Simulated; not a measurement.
**GaN: 6 runs along one coordinate**

System: GaN (C222₁, 4 atoms in the cell).
Method: DFT PBE, scalar-relativistic, plane waves, PAW, PAW set soft_1, no spin polarisation.

The 6 runs differ only in the geometry, by a strain of the cell at fixed fractional positions. Against run 3, the strain is εxx = η and εzz = η. The structure derives from a Materials Project entry.

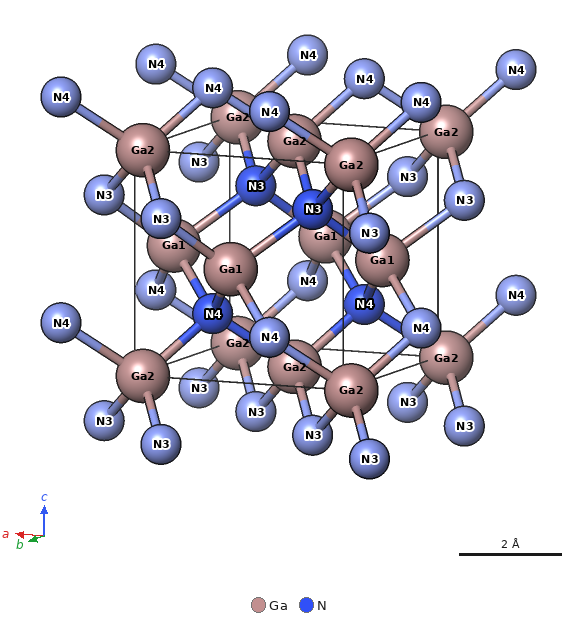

Figure 1. The structure of run 3 (ball-and-stick view of the cell 2 times as large as that of the calculation, set on its symmetry axes, seen at an oblique angle; neighbours outside the cell are drawn fainter; atoms are numbered from 1 in the order of the input).

**Input of run 3**
```yaml
crystal:
  lattice:
    - [0.0, -2.2743528144, -2.244103922]
    - [0.0, 2.2743528144, -2.244103922]
    - [4.4882078439, 0.0, 0.0]
  atoms:
    - { symbol: Ga, position: [0.539351854, 0.539351854, 0.5] }
    - { symbol: Ga, position: [-0.039351854, -0.039351854, 0.0] }
    - { symbol: "N", position: [0.0224451432, 0.4775548568, 0.25] }
    - { symbol: "N", position: [0.4775548568, 0.0224451432, 0.75] }
basis:
  ecutwfc: 520.0
kpoints:
  mp_grid: { grid: [8, 8, 6] }
hamiltonian:
  xc: pbe
  pseudopotentials: { kind: paw, paw: { folder: soft_1 } }
scf:
  occupations: { method: gaussian, width: 0.05 }
output:
  forces: true
  stress: true
  eigenvalues: true
```

Command:
```bash
dft run input.yaml --threads 1 --pin off --max-ram 2048MiB --backend cpu --events-out ev --progress --plain --runs-dir out
```

Run 2 differs from it as follows:
```diff
-    - [0.0, -2.2743528144, -2.244103922]
-    - [0.0, 2.2743528144, -2.244103922]
-    - [4.4882078439, 0.0, 0.0]
+    - [0.0, -2.2743528144, -2.2136275943]
+    - [0.0, 2.2743528144, -2.2136275943]
+    - [4.4272551885, 0.0, 0.0]
```

**Results, with one run withheld**

| run | strain parameter η (%) | free energy per atom, from the lowest run given (meV) | pressure (GPa) | gap on the mesh (eV) |
| --- | --- | --- | --- | --- |
| 1 | −2.7060 | 42.68 | 16.01 | 1.86 |
| 2 | −1.3581 | ? | ? | ? |
| 3 | 0.0000 | 0.11 | 4.58 | 1.57 |
| 4 | 2.6959 | 0.00 | −4.30 | 1.28 |
| 5 | 4.0539 | 13.63 | −7.98 | 1.08 |
| 6 | 5.4018 | 35.13 | −11.16 | 0.89 |

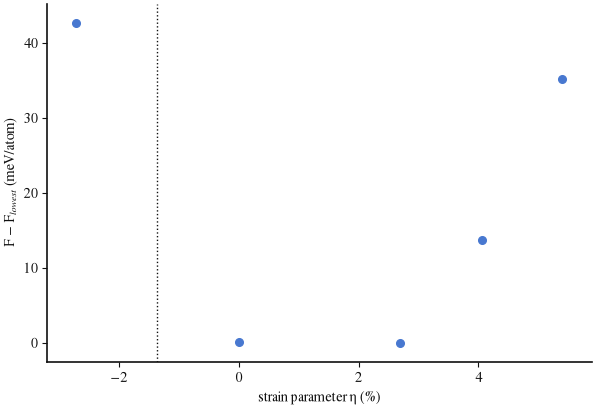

Figure 2. Free energy per atom of the runs given; the dotted line marks run 2.

What should run 2 give?

A cubic polynomial in the coordinate, fitted to the 5 runs given, misses them by at most 0.02 meV per atom. With x = η − 1.8891, it reads F = −3.9791 + 2.8838 x + 2.56 x² − 0.060337 x³ (meV per atom). At run 2 it gives 15.72 meV per atom, and the run itself gives 15.66. The fit has its minimum at η = 1.3366 %. The gap on the mesh goes, without turning, from 1.86 eV in run 1 to 0.89 eV in run 6; run 2 has 1.71 eV. These are gaps of this functional on this mesh, which can miss the band edges; they aren't the measured gap.

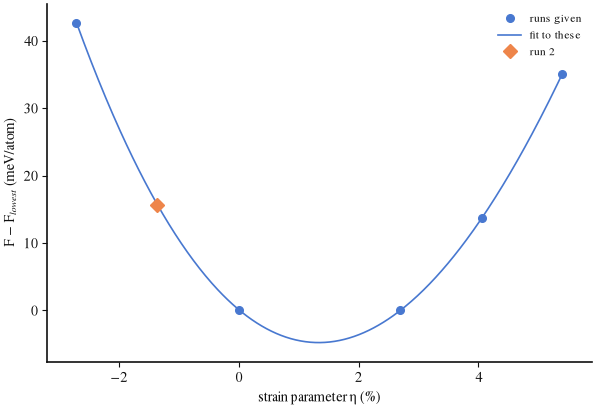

Figure 3. The fit and the withheld run.

**Output, shortened to warnings, some set-up lines, iterations and results (run 2)**
```
Basis set: ecut = 520 eV, 1189 PW (Γ), exchange–correlation on 48×48×72 points (8 copies of the dense FFT grid, shifted against one another)
Symmetry: 4 space group operations
k-points: 84 of 384 (time reversal used)
Initial density: superposition of atomic densities (chi_scale 0.1, normalization cell, long waves kept (reshape's long-wave potential 0.00 eV rms))
[...]
SCF iter   1: F=—  HF=-8336.823162 eV  |F-HF|=—  |Δ(HF+E_count)|=         —  Δρ=1.14e-1  dr2=5.05e0  ethr=3.10e-3  ⟨swp⟩=4.4  Hψ=7279  notcnv=0
SCF iter   2: F=—  HF=-8335.518495 eV  |F-HF|=—  |Δ(HF+E_count)|=    1.30e0  Δρ=3.86e-2  dr2=3.82e-1  ethr=3.10e-3  ⟨swp⟩=2.1  Hψ=4355  notcnv=0
SCF iter   3: F=—  HF=-8335.459146 eV  |F-HF|=—  |Δ(HF+E_count)|=   5.93e-2  Δρ=1.22e-2  dr2=2.47e-2  ethr=1.06e-3  ⟨swp⟩=2.1  Hψ=2663  notcnv=0
SCF iter   4: F=—  HF=-8335.460228 eV  |F-HF|=—  |Δ(HF+E_count)|=   1.08e-3  Δρ=2.92e-3  dr2=2.62e-3  ethr=6.86e-5  ⟨swp⟩=2.0  Hψ=3673  notcnv=0
SCF iter   5: F=—  HF=-8335.457164 eV  |F-HF|=—  |Δ(HF+E_count)|=   3.06e-3  Δρ=3.02e-4  dr2=1.59e-5  ethr=7.26e-6  ⟨swp⟩=2.0  Hψ=3699  notcnv=0
SCF iter   6: F=—  HF=-8335.457112 eV  |F-HF|=—  |Δ(HF+E_count)|=   5.22e-5  Δρ=3.37e-5  dr2=3.35e-7  ethr=4.42e-8  ⟨swp⟩=2.1  Hψ=2977  notcnv=0
SCF iter   7: F=-8335.457112 eV  HF=-8335.457112 eV  |F-HF|=9.77e-10  |Δ(HF+E_count)|=   1.88e-7  Δρ=5.68e-6  dr2=1.21e-8  ethr=2.78e-10  ⟨swp⟩=5.0  Hψ=8544  notcnv=0
SCF 1 converged in 7 iterations: F = -8335.457112 eV  dr2 = 1.21e-8
SCF converged after 7 iterations
Free energy (F): -8335.457112 eV
Harris-Foulkes:  -8335.457112 eV  (|F-HF|=9.77e-10)
Internal energy: -8335.457112 eV  (E = F + TS)
E sigma→0 (E₀):  -8335.457112 eV
Fermi energy:    10.952183 eV
--- Per-component energies (eV) ---
  E_band       = 0.387123
  E_kinetic    = 482.908488
  E_local      = -2782.442366  (includes V_loc(G=0)·N_el)
  E_nonlocal   = -108.814728
  E_hartree    = 1771.874642
  E_xc         = -245.329577
  E_vxc        = -262.783388  (∫ρ·V_xc dr)
  E_paw        = -4249.183833  (= ΣΔE_a)
  E_vpaw       = -872.228440  (= ΣTr[D̂ρ^β])
  E_aug_tail   = -0.000023  (compensation charges beyond the density's cutoff)
  E_ewald      = -3204.469716
  E_smearing   = -0.000000  (= −TS)
  E_closure    = 0.000000  (closes the sum)
  Σ components = -8335.457112   (vs F -8335.457112, Δ=0.00e0)
--- Forces (eV/Å), atoms counted from 1 ---
  atom   1  Ga     0.00000000     0.00000000     1.61476488
  atom   2  Ga     0.00000000     0.00000000    -1.61476488
  atom   3  N      0.00000000     0.06133489     0.00000000
  atom   4  N      0.00000000    -0.06133489     0.00000000
  max |Σ_I F_I| component: 2.15e-16 eV/Å
--- Stress (GPa, compression-positive) ---
       13.066735       0.000000       0.000000
        0.000000       7.718211       0.000000
        0.000000       0.000000       9.105690
  P = ⅓ Tr σ = 9.9635 GPa (99.635 kbar)
```

Run times: 6 timed runs behind this (PBE single point; inputs of 4 atoms) took 18 to 24 s of wall time each (median 20 s), on one thread of Arm Neoverse N1. The hosts were shared with other jobs. The program was a development build.
